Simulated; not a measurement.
# C: a relaxation, part 2 of 3

Aim: relax the cell and atoms of C.

DFT PBE, scalar-relativistic, plane waves, PAW. Earlier steps stand in the parts before.

## Step 3: The relaxation

A COD entry behind a cell of this session may itself be a prediction, so a difference from it is no test against experiment.

input.yaml reads:

```yaml
crystal:
  lattice:
    - [1.2610515868, 0.7280684731, 10.29643]
    - [-1.2610515868, 0.7280684731, 10.29643]
    - [0.0, -1.4561369462, 10.29643]
  atoms:
    - { symbol: C, position: [0.025, 0.025, 0.025] }
    - { symbol: C, position: [0.975, 0.975, 0.975] }
    - { symbol: C, position: [0.1083, 0.1083, 0.1083] }
    - { symbol: C, position: [0.8917, 0.8917, 0.8917] }
    - { symbol: C, position: [0.1583, 0.1583, 0.1583] }
    - { symbol: C, position: [0.8417, 0.8417, 0.8417] }
    - { symbol: C, position: [0.375, 0.375, 0.375] }
    - { symbol: C, position: [0.625, 0.625, 0.625] }
    - { symbol: C, position: [0.425, 0.425, 0.425] }
    - { symbol: C, position: [0.575, 0.575, 0.575] }
basis:
  ecutwfc: 420
kpoints:
  mp_grid: { grid: [12, 12, 12] }
hamiltonian:
  xc: pbe
scf:
  occupations: { method: gaussian, width: 0.02 }
output:
  forces: true
  stress: true
  eigenvalues: true
  write_density: true
  write_potential: true
  elf: true
  volumetric_format: npy
relax:
  adjacent_minimum: "off"
  f_tol: 0.005
  max_steps: 80
  cell: { stress_tol: 0.05 }
```

On the command line:

```bash
$ dft run input.yaml --threads 2 --pin off --max-ram 5120MiB --backend cpu --events-out ev --progress --plain --runs-dir out
```

The program printed:

```text
Warning: RAYON_NUM_THREADS=2 ignored (pool sized by the plan → 2); use --threads N
basis.fft_grid_basis auto: the FFT boxes are laid along the combinations [[1, -1, 0], [0, 1, 0], [0, -1, 1]] of the cell's own vectors, 2.522, 10.399 and 2.522 Å long. The dense box has 18×72×18 points. Along the cell's own vectors, as sized, it would have 72×72×72, 16.00 times as many. Of the 12 symmetry operations that the crystal satisfies within crystal.symmetry.tolerance (time reversal apart; of a slab, those that keep its plane) the dense box along the cell's own vectors carries 12, and the one as laid loses 8 of those. basis.fft_grid_basis: typed keeps the cell's own vectors: state it where this run's energies or levels are differenced outside the engine with another run's, or held beside a run that keeps those vectors. Those combinations have planes normal to reciprocal vector 3, as the cell's own vectors have. Each planar average written beside output.write_density, output.write_potential has a row for each plane of the box: 18. The volumetric files lie along those combinations, not along the cell's own vectors: a cube or XSF file states them, and fields.json those of NumPy files.
Engine: dft, aarch64-unknown-linux-gnu
Pseudopotentials: kind: paw
Pseudopotential: C, paw, valence charge 4, recommended cutoff 420 eV (normal), C.paw
Functional definition: PBE
  parameter kappa = 0.804
  parameter beta = 0.06672455060314922
  exchange = pbe_x(kappa = kappa, mu = beta*pi^2/3)
  correlation = pbe_c(beta = beta)
Crystal: 10 atoms, lattice volume = 56.721 Å³
Basis set: ecut = 420 eV, 1133 PW (Γ), FFT grids on a1−a2, a2, −a2+a3, exchange–correlation on 36×144×36 points (8 copies of the dense FFT grid, shifted against one another)
Bands: 30, of which v1, the nominal top of the filled ones, is band 20 counted from 1 (19 counted from 0)
Symmetry: 12 space group operations
Space group: R-3m (ITA 166), of the structure as read, at distance tolerance 3.8e-5 Å
k-points: 189 of 1728
Non-local potential: C, projectors of the file, l = 0: 2, l = 1: 2, l = 2: 1
PAW form: soft (Blöchl's): semilocal exchange-correlation on the pseudo side does not see the compensation charge
PAW one-centre angular grid: C, 110 points (default); XC on 64 Gauss nodes
Initial density: superposition of atomic densities (neutral atoms: chi_scale 0, normalization atom), corrected by the library's trained network
Initial wavefunctions: pseudopotential atomic-orbital guess
Functional: x = pbe(κ = 0.804, μ = 0.2195149727645171), c = pbe(β = 0.06672455060314922)
SCF iter   1: F=—  HF=-2507.986665 eV  |F-HF|=—  |Δ(HF+E_count)|=         —  Δρ=3.19e-3  dr2=5.14e-3  ethr=1.77e-3  ⟨swp⟩=6.1  Hψ=26270  notcnv=0  defer=34
preconditioner: auto → none  [insulator: Δε(μ)=4.414 eV  Ē_g=17.033 eV  σ=0.020 eV  W_gap=1.00  n_scr=8 (ndim 8)  ℏωp=31.2 eV  f_vac=0.000  D(μ)=0.00/eV (n_scr^D=0)  ε∞_Penn≈4.4]
SCF iter   2: F=—  HF=-2507.985797 eV  |F-HF|=—  |Δ(HF+E_count)|=   8.68e-4  Δρ=1.39e-3  dr2=5.14e-4  ethr=1.28e-5  ⟨swp⟩=2.1  Hψ=11772  notcnv=0  defer=654
SCF iter   3: F=—  HF=-2507.985944 eV  |F-HF|=—  |Δ(HF+E_count)|=   1.47e-4  Δρ=4.75e-4  dr2=5.07e-5  ethr=1.29e-6  ⟨swp⟩=2.8  Hψ=8477  notcnv=0  defer=654
SCF iter   4: F=—  HF=-2507.985995 eV  |F-HF|=—  |Δ(HF+E_count)|=   5.09e-5  Δρ=8.64e-5  dr2=1.09e-6  ethr=1.27e-7  ⟨swp⟩=2.5  Hψ=8184  notcnv=0  defer=654
iter 5 did not close the SCF: its close was put off for the readings that it lacked (scf_convergence_deferred on its scf_iter line)
SCF iter   5: F=-2507.985996 eV  HF=-2507.985996 eV  |F-HF|=1.27e-9  |Δ(HF+E_count)|=   1.51e-6  Δρ=9.61e-6  dr2=3.22e-8  ethr=2.71e-9  ⟨swp⟩=2.5  Hψ=8666  notcnv=0  defer=654
SCF iter   6: F=-2507.985996 eV  HF=-2507.985996 eV  |F-HF|=4.70e-10  |Δ(HF+E_count)|=   1.42e-8  Δρ=1.37e-6  dr2=5.96e-10  ethr=8.05e-11  ⟨swp⟩=11.1  Hψ=34655  notcnv=0
SCF 1 converged in 6 iterations: F = -2507.985996 eV  dr2 = 5.96e-10
relax step   1: F+E_penalty+E_count = -2507.98599615 eV  Δ(F+E_penalty+E_count) = +0.000e0 eV  max|allowed force component| = 3.561e-1 eV/Å  Δτ_max = 0.0000 Å  P = +2.150 GPa  Ω = 56.721 Å³  (6 SCF iters, dr2 threshold 1.00e-7 eV, accepted)
Crystal: 10 atoms, lattice volume = 56.883 Å³
Basis set: ecut = 420 eV, 1127 PW (Γ), FFT grids on a1−a2, a2, −a2+a3, exchange–correlation on 36×144×36 points (8 copies of the dense FFT grid, shifted against one another)
Initial density: handed on by an earlier stage of this run
Initial wavefunctions: those handed on with the density
iter 1 solved again at ethr=9.01e-6 eV; its pass at ethr=3.10e-3 eV (dr2=3.60e-3 eV) is discarded
SCF iter   1: F=—  HF=-2508.001566 eV  |F-HF|=—  |Δ(HF+E_count)|=         —  Δρ=3.10e-3  dr2=3.50e-3  ethr=9.01e-6  ⟨swp⟩=3.1  Hψ=29740  notcnv=0  defer=1
preconditioner: auto → none  [insulator: Δε(μ)=4.444 eV  Ē_g=17.001 eV  σ=0.020 eV  W_gap=1.00  n_scr=8 (ndim 8)  ℏωp=31.1 eV  f_vac=0.000  D(μ)=0.00/eV (n_scr^D=0)  ε∞_Penn≈4.4]
SCF iter   2: F=—  HF=-2508.000788 eV  |F-HF|=—  |Δ(HF+E_count)|=   7.79e-4  Δρ=1.23e-3  dr2=3.53e-4  ethr=8.76e-6  ⟨swp⟩=2.2  Hψ=9258  notcnv=0
SCF iter   3: F=—  HF=-2508.000786 eV  |F-HF|=—  |Δ(HF+E_count)|=   1.85e-6  Δρ=3.74e-4  dr2=3.34e-5  ethr=8.83e-7  ⟨swp⟩=2.5  Hψ=9577  notcnv=0
iter 4 did not close the SCF: its close was put off for the readings that it lacked (scf_convergence_deferred on its scf_iter line)
SCF iter   4: F=-2508.000788 eV  HF=-2508.000788 eV  |F-HF|=2.94e-7  |Δ(HF+E_count)|=   1.93e-6  Δρ=6.33e-5  dr2=6.86e-7  ethr=8.35e-8  ⟨swp⟩=2.3  Hψ=8217  notcnv=0
iter 5 did not close the SCF: its close was put off for the readings that it lacked (scf_convergence_deferred on its scf_iter line)
SCF iter   5: F=-2508.000788 eV  HF=-2508.000788 eV  |F-HF|=1.04e-8  |Δ(HF+E_count)|=   4.00e-7  Δρ=1.24e-5  dr2=3.35e-8  ethr=1.71e-9  ⟨swp⟩=2.3  Hψ=9074  notcnv=0
SCF iter   6: F=-2508.000788 eV  HF=-2508.000788 eV  |F-HF|=2.42e-10  |Δ(HF+E_count)|=   1.77e-8  Δρ=1.25e-6  dr2=3.70e-10  ethr=8.36e-11  ⟨swp⟩=6.9  Hψ=33442  notcnv=0
the search or the solves at the SCF's close seem to have found levels that the self-consistency loop had missed (the run counts 2). By its estimate they hold under 1e-12 electrons; where the run keeps them, the occupations were computed again with them
SCF 2 converged in 6 iterations: F = -2508.000788 eV  dr2 = 3.70e-10
relax step   2: F+E_penalty+E_count = -2508.00078826 eV  Δ(F+E_penalty+E_count) = -1.479e-2 eV  max|allowed force component| = 3.411e-1 eV/Å  Δτ_max = 0.0123 Å  P = +0.744 GPa  Ω = 56.883 Å³  energy of the carried Pulay correction = -1.054e-3 eV  (6 SCF iters, dr2 threshold 1.00e-6 eV, accepted)
Crystal: 10 atoms, lattice volume = 56.939 Å³
Basis set: ecut = 420 eV, 1121 PW (Γ), FFT grids on a1−a2, a2, −a2+a3, exchange–correlation on 36×144×36 points (8 copies of the dense FFT grid, shifted against one another)
iter 1 solved again at ethr=6.50e-7 eV; its pass at ethr=3.10e-3 eV (dr2=2.60e-4 eV) is discarded
SCF iter   1: F=—  HF=-2508.004402 eV  |F-HF|=—  |Δ(HF+E_count)|=         —  Δρ=7.46e-4  dr2=2.50e-4  ethr=6.50e-7  ⟨swp⟩=3.7  Hψ=25393  notcnv=0  defer=4
preconditioner: auto → none  [insulator: Δε(μ)=4.456 eV  Ē_g=16.991 eV  σ=0.020 eV  W_gap=1.00  n_scr=8 (ndim 8)  ℏωp=31.1 eV  f_vac=0.000  D(μ)=0.00/eV (n_scr^D=0)  ε∞_Penn≈4.4]
SCF iter   2: F=—  HF=-2508.004361 eV  |F-HF|=—  |Δ(HF+E_count)|=   4.10e-5  Δρ=2.82e-4  dr2=1.84e-5  ethr=6.25e-7  ⟨swp⟩=2.0  Hψ=7695  notcnv=0
SCF iter   3: F=—  HF=-2508.004362 eV  |F-HF|=—  |Δ(HF+E_count)|=   3.03e-7  Δρ=1.07e-4  dr2=2.20e-6  ethr=4.60e-8  ⟨swp⟩=2.1  Hψ=9324  notcnv=0
iter 4 did not close the SCF: its close was put off for the readings that it lacked (scf_convergence_deferred on its scf_iter line)
SCF iter   4: F=-2508.004362 eV  HF=-2508.004362 eV  |F-HF|=1.92e-8  |Δ(HF+E_count)|=   4.88e-7  Δρ=1.28e-5  dr2=2.66e-8  ethr=5.51e-9  ⟨swp⟩=2.6  Hψ=9557  notcnv=0
iter 5 did not close the SCF: its close was put off for the readings that it lacked (scf_convergence_deferred on its scf_iter line)
SCF iter   5: F=-2508.004362 eV  HF=-2508.004362 eV  |F-HF|=4.77e-10  |Δ(HF+E_count)|=   2.19e-8  Δρ=2.24e-6  dr2=1.17e-9  ethr=6.65e-11  ⟨swp⟩=2.8  Hψ=9756  notcnv=0
SCF iter   6: F=-2508.004362 eV  HF=-2508.004362 eV  |F-HF|=9.09e-12  |Δ(HF+E_count)|=  7.56e-10  Δρ=2.40e-7  dr2=1.70e-11  ethr=2.92e-12  ⟨swp⟩=7.4  Hψ=33093  notcnv=0
SCF 3 converged in 6 iterations: F = -2508.004362 eV  dr2 = 1.70e-11
relax step   3: F+E_penalty+E_count = -2508.00436215 eV  Δ(F+E_penalty+E_count) = -3.574e-3 eV  max|allowed force component| = 1.735e-1 eV/Å  Δτ_max = 0.0029 Å  P = +0.331 GPa  Ω = 56.939 Å³  energy of the carried Pulay correction = -1.418e-3 eV  (6 SCF iters, dr2 threshold 1.00e-6 eV, accepted)
[... 12 lines left out ...]
relax step   4: F+E_penalty+E_count = -2508.00516801 eV  Δ(F+E_penalty+E_count) = -8.059e-4 eV  max|allowed force component| = 2.595e-2 eV/Å  Δτ_max = 0.0036 Å  P = +0.031 GPa  Ω = 56.980 Å³  energy of the carried Pulay correction = -1.687e-3 eV  (6 SCF iters, dr2 threshold 1.00e-6 eV, accepted)
[... 13 lines left out ...]
relax step   5: F+E_penalty+E_count = -2508.00516720 eV  Δ(F+E_penalty+E_count) = +8.093e-7 eV  max|allowed force component| = 3.222e-4 eV/Å  Δτ_max = 0.0005 Å  P = -0.003 GPa  Ω = 56.985 Å³  energy of the carried Pulay correction = -1.713e-3 eV  (6 SCF iters, accepted)
[... 16 lines left out ...]
relax step   6: F+E_penalty+E_count = -2508.00706094 eV  Δ(F+E_penalty+E_count) = -1.894e-3 eV  max|allowed force component| = 1.366e-3 eV/Å  Δτ_max = 0.0000 Å  P = +0.047 GPa  Ω = 56.985 Å³  stress off target by 1.39e-1 GPa  SCF on the basis re-selected at this cell (its energy is not comparable with the rows above)  (8 SCF iters)
[... 14 lines left out ...]
relax step   7: F+E_penalty+E_count = -2508.00702415 eV  Δ(F+E_penalty+E_count) = +3.678e-5 eV  max|allowed force component| = 9.667e-5 eV/Å  Δτ_max = 0.0000 Å  P = +0.001 GPa  Ω = 56.990 Å³  energy of the carried Pulay correction = -3.963e-5 eV  (6 SCF iters, accepted)
iter 1 solved again at ethr=6.50e-9 eV; its pass at ethr=3.10e-3 eV (dr2=2.60e-6 eV) is discarded
SCF iter   1: F=—  HF=-2508.007038 eV  |F-HF|=—  |Δ(HF+E_count)|=         —  Δρ=1.58e-6  dr2=2.63e-10  ethr=6.50e-9  ⟨swp⟩=3.9  Hψ=44418  notcnv=0
iter 2 did not close the SCF: its close was put off for the readings that it lacked (scf_convergence_deferred on its scf_iter line)
SCF iter   2: F=-2508.007051 eV  HF=-2508.007051 eV  |F-HF|=2.97e-10  |Δ(HF+E_count)|=   1.30e-5  Δρ=8.22e-7  dr2=9.26e-11  ethr=1.00e-12  ⟨swp⟩=3.0  Hψ=13209  notcnv=0
iter 3 did not close the SCF: its close was put off for the readings that it lacked (scf_convergence_deferred on its scf_iter line)
SCF iter   3: F=-2508.007051 eV  HF=-2508.007051 eV  |F-HF|=1.41e-10  |Δ(HF+E_count)|=  1.84e-10  Δρ=5.45e-7  dr2=3.10e-11  ethr=1.00e-12  ⟨swp⟩=1.0  Hψ=5670  notcnv=0
iter 4 did not close the SCF: its close was put off for the readings that it lacked (scf_convergence_deferred on its scf_iter line)
SCF iter   4: F=-2508.007051 eV  HF=-2508.007051 eV  |F-HF|=1.36e-12  |Δ(HF+E_count)|=  1.56e-10  Δρ=4.03e-8  dr2=6.26e-13  ethr=1.00e-12  ⟨swp⟩=1.1  Hψ=6077  notcnv=0
iter 5 did not close the SCF: its close was put off for the readings that it lacked (scf_convergence_deferred on its scf_iter line)
SCF iter   5: F=-2508.007051 eV  HF=-2508.007051 eV  |F-HF|=4.55e-13  |Δ(HF+E_count)|=  9.09e-13  Δρ=1.76e-8  dr2=1.04e-13  ethr=1.00e-12  ⟨swp⟩=1.0  Hψ=5670  notcnv=0
SCF iter   6: F=-2508.007051 eV  HF=-2508.007051 eV  |F-HF|=4.55e-13  |Δ(HF+E_count)|=    0.00e0  Δρ=9.03e-9  dr2=1.56e-14  ethr=1.00e-12  ⟨swp⟩=3.1  Hψ=18284  notcnv=0
SCF 8 converged in 6 iterations: F = -2508.007051 eV  dr2 = 1.56e-14
relax step   8: F+E_penalty+E_count = -2508.00705125 eV  Δ(F+E_penalty+E_count) = -2.710e-5 eV  max|allowed force component| = 1.174e-4 eV/Å  Δτ_max = 0.0000 Å  P = +0.002 GPa  Ω = 56.990 Å³  stress off target by 4.22e-3 GPa  SCF on the basis re-selected at this cell (its energy is not comparable with the rows above)  (6 SCF iters)
basis re-selected at this cell: Δ(F+E_penalty+E_count) = -2.710e-5 eV, ΔP = +0.001 GPa vs the last step (what re-selecting the basis moved, of the pressure what is left beyond the Pulay correction that the steps carried, after the strain that the cell walked since its last selection, with what the two solves' SCF thresholds leave and, on support functions, any second-order correction that the steps lacked; it is no measure of the basis error at this ecutwfc). This SCF's stress stands 4.22e-3 GPa from its target on what of the cell is left free (relax.cell.stress_tol is 5.00e-2 GPa) and its largest allowed force component is 1.17e-4 eV/Å (relax.f_tol is 5.00e-3 eV/Å): within both
SCF converged after 6 iterations
Free energy (F): -2508.007051 eV
Harris-Foulkes:  -2508.007051 eV  (|F-HF|=4.55e-13)
Internal energy: -2508.007051 eV  (E = F + TS)
E sigma→0 (E₀):  -2508.007051 eV
Fermi energy:    15.577172 eV
--- Per-component energies (eV) ---
  E_band       = 171.165154
  E_kinetic    = 920.968630
  E_local      = -615.702719  (includes V_loc(G=0)·N_el)
  E_nonlocal   = 266.380795
  E_hartree    = 135.110046
  E_xc         = -486.774376
  E_vxc        = -604.286688  (∫ρ·V_xc dr)
  E_paw        = -992.046741  (= ΣΔE_a)
  E_vpaw       = -66.415046  (= ΣTr[D̂ρ^β])
  E_aug_tail   = 0.000089  (compensation charges beyond the density's cutoff)
  E_ewald      = -1735.942775
  E_smearing   = -0.000000  (= −TS)
  E_closure    = -0.000000  (closes the sum)
  Σ components = -2508.007051   (vs F -2508.007051, Δ=0.00e0)
--- Forces (eV/Å), atoms counted from 1 ---
  atom   1  C     -0.00000000    -0.00000000     0.00008779
  atom   2  C     -0.00000000     0.00000000    -0.00008779
  atom   3  C     -0.00000000    -0.00000000    -0.00011745
  atom   4  C     -0.00000000     0.00000000     0.00011745
  atom   5  C      0.00000000     0.00000000     0.00009044
  atom   6  C      0.00000000    -0.00000000    -0.00009044
  atom   7  C      0.00000000     0.00000000    -0.00000334
  atom   8  C     -0.00000000    -0.00000000     0.00000334
  atom   9  C      0.00000000     0.00000000     0.00001347
  atom  10  C     -0.00000000    -0.00000000    -0.00001347
  max |Σ_I F_I| component: 3.24e-17 eV/Å
--- Stress (GPa, compression-positive) ---
        0.000566       0.000000      -0.000000
        0.000000       0.000566       0.000000
       -0.000000       0.000000       0.004217
  P = ⅓ Tr σ = 0.0018 GPa (0.018 kbar)
--- Band table (eV; the first three rows and the last of 189) ---
  k-point 0: bands = ["-8.1965", "-7.1442", "-7.0729", "-4.0014", "-3.9819", "1.7977", "1.8246", "8.2801", "8.3218", "10.6153", "10.6153", "10.6303", "10.6303", "11.9585", "11.9585", "12.0448", "12.0448", "13.1574", "13.3343", "13.3343", "18.6817", "18.6817", "18.8233", "20.1048", "20.1048", "20.5391", "20.5391", "20.6782", "21.0318", "21.6755"]
  k-point 1: bands = ["-8.0247", "-7.0080", "-6.8689", "-3.9373", "-3.7237", "1.7984", "2.1103", "8.1588", "8.5260", "9.6998", "9.8718", "10.2190", "10.3004", "11.0361", "11.4335", "11.6185", "11.7970", "12.5916", "12.8986", "13.0642", "18.8058", "19.0762", "19.1199", "19.9042", "20.5108", "20.5667", "20.9613", "21.1080", "21.4961", "21.7815"]
  k-point 2: bands = ["-7.5110", "-6.5543", "-6.3067", "-3.5596", "-3.1405", "2.0676", "2.6665", "7.6056", "7.9387", "8.0744", "8.7146", "9.1630", "9.3873", "9.5010", "9.9072", "10.8731", "10.8830", "11.1201", "12.2443", "12.4001", "18.6442", "19.1641", "19.7475", "19.9913", "20.4595", "21.2072", "21.6961", "22.0080", "22.0451", "22.3396"]
  k-point 188: bands = ["-7.9390", "-7.9078", "-5.8042", "-5.7411", "-2.5301", "-0.1048", "4.8808", "4.9518", "10.4324", "10.4324", "11.1455", "11.1455", "11.2001", "11.2001", "11.4880", "11.5023", "12.8689", "12.8689", "12.9143", "12.9143", "19.1660", "19.1660", "19.2660", "19.2660", "19.6939", "19.7590", "21.0785", "21.0785", "21.2936", "21.6537"]
--- Relaxed structure (6 steps of the walk, 6 accepted, 2 SCFs on fresh bases) ---
  F+E_penalty+E_count = -2508.00705125 eV   max|allowed force component| = 1.174e-4 eV/Å   (the final SCF, on the basis selected at the relaxed cell)
  cell:  # Å, volume = 56.9905 Å³
    - [1.2597462305650886, 0.7273148253273711, 10.366821201657409]
    - [-1.2597462305650886, 0.7273148253273711, 10.366821201657409]
    - [5.560679340384479e-35, -1.4546296506547423, 10.366821201657409]
  atoms:
    - { symbol: C, position: [0.02482518031764302, 0.02482518031764302, 0.02482518031764302] }
    - { symbol: C, position: [0.9751748196823572, 0.9751748196823572, 0.9751748196823572] }
    - { symbol: C, position: [0.10868188350630086, 0.10868188350630086, 0.10868188350630086] }
    - { symbol: C, position: [0.8913181164936992, 0.8913181164936992, 0.8913181164936992] }
    - { symbol: C, position: [0.1583664655706843, 0.1583664655706843, 0.1583664655706843] }
    - { symbol: C, position: [0.8416335344293158, 0.8416335344293158, 0.8416335344293158] }
    - { symbol: C, position: [0.37485894080101295, 0.37485894080101295, 0.37485894080101295] }
    - { symbol: C, position: [0.625141059198987, 0.625141059198987, 0.625141059198987] }
    - { symbol: C, position: [0.4253197622558239, 0.4253197622558239, 0.4253197622558239] }
    - { symbol: C, position: [0.5746802377441762, 0.5746802377441762, 0.5746802377441762] }
```

It took 93 s on 2 threads of Arm Neoverse V1, shared host; peak memory 0.51 GiB.

Relaxation path:

```
step  E - E(step 1) (eV/cell)  largest force component (eV/Å)  pressure (GPa)  volume (Å³)
   1                   0.0000                          0.3561            2.15        56.72
   2                  -0.0148                          0.3411            0.74        56.88
   3                  -0.0184                          0.1735            0.33        56.94
   4                  -0.0192                          0.0260            0.03        56.98
   5                  -0.0192                          0.0003            0.00        56.98
   6                  -0.0211                          0.0014            0.05        56.98
   7                  -0.0210                          0.0001            0.00        56.99
   8                  -0.0211                          0.0001            0.00        56.99
```

Step 1 is the start. Steps 6, 8 each repeat the geometry before them on a plane-wave basis chosen anew, so the energy can jump there without any move.

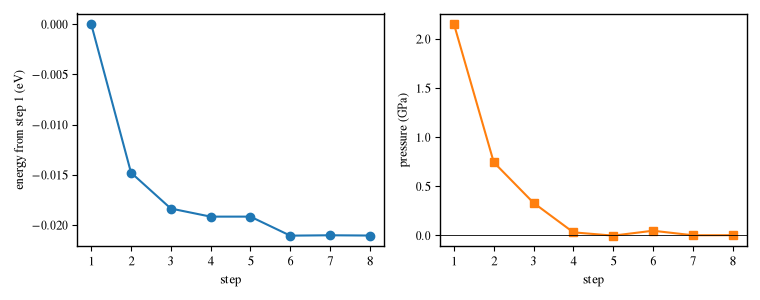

Energy and pressure along the relaxation.

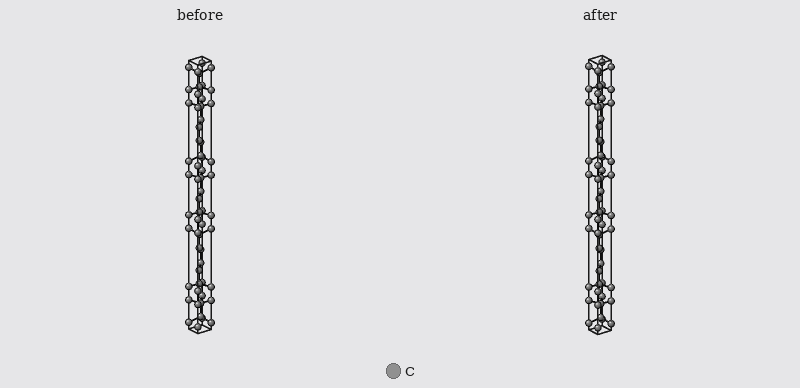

Before and after, at one scale.

Lengths and angles in the start's conventional setting:

|  | before | after | change |
| --- | --- | --- | --- |
| a (Å) | 2.522 | 2.519 | -0.1 % |
| b (Å) | 2.522 | 2.519 | -0.1 % |
| c (Å) | 30.889 | 31.100 | +0.7 % |
| volume (Å³/atom) | 5.67 | 5.70 | +0.5 % |
| shortest distance (Å) | 1.544 | 1.544 | 0.0 % |
| space group (0.01 Å) | R-3m | R-3m | same |

Forces and stress were held to the start's 12 operations: a distortion of lower symmetry was not tested.

Axes a, b and c in the maps are those of this run's conventional cell (a, b, c = 2.519, 2.519, 31.100 Å).

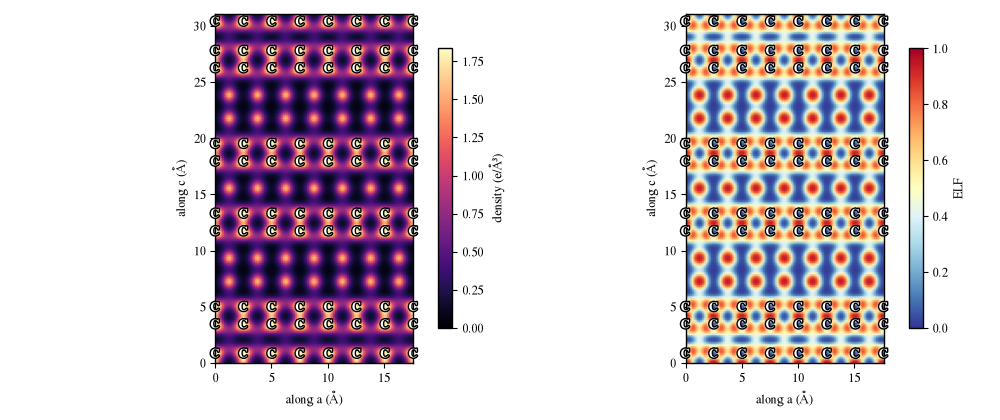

Density (left) and ELF (right) in a lattice plane of the grid's cell (edges 2.52 and 31.10 Å, at 0.000 of the third edge), which holds C. Only atoms in the plane are labelled. Both are smooth fields of the valence electrons: close to the nuclei they are not physical.

The highest ELF values outside the cores: 0.94 on the C–C line, 0.8 Å from C.

[end of part 2 of 3]
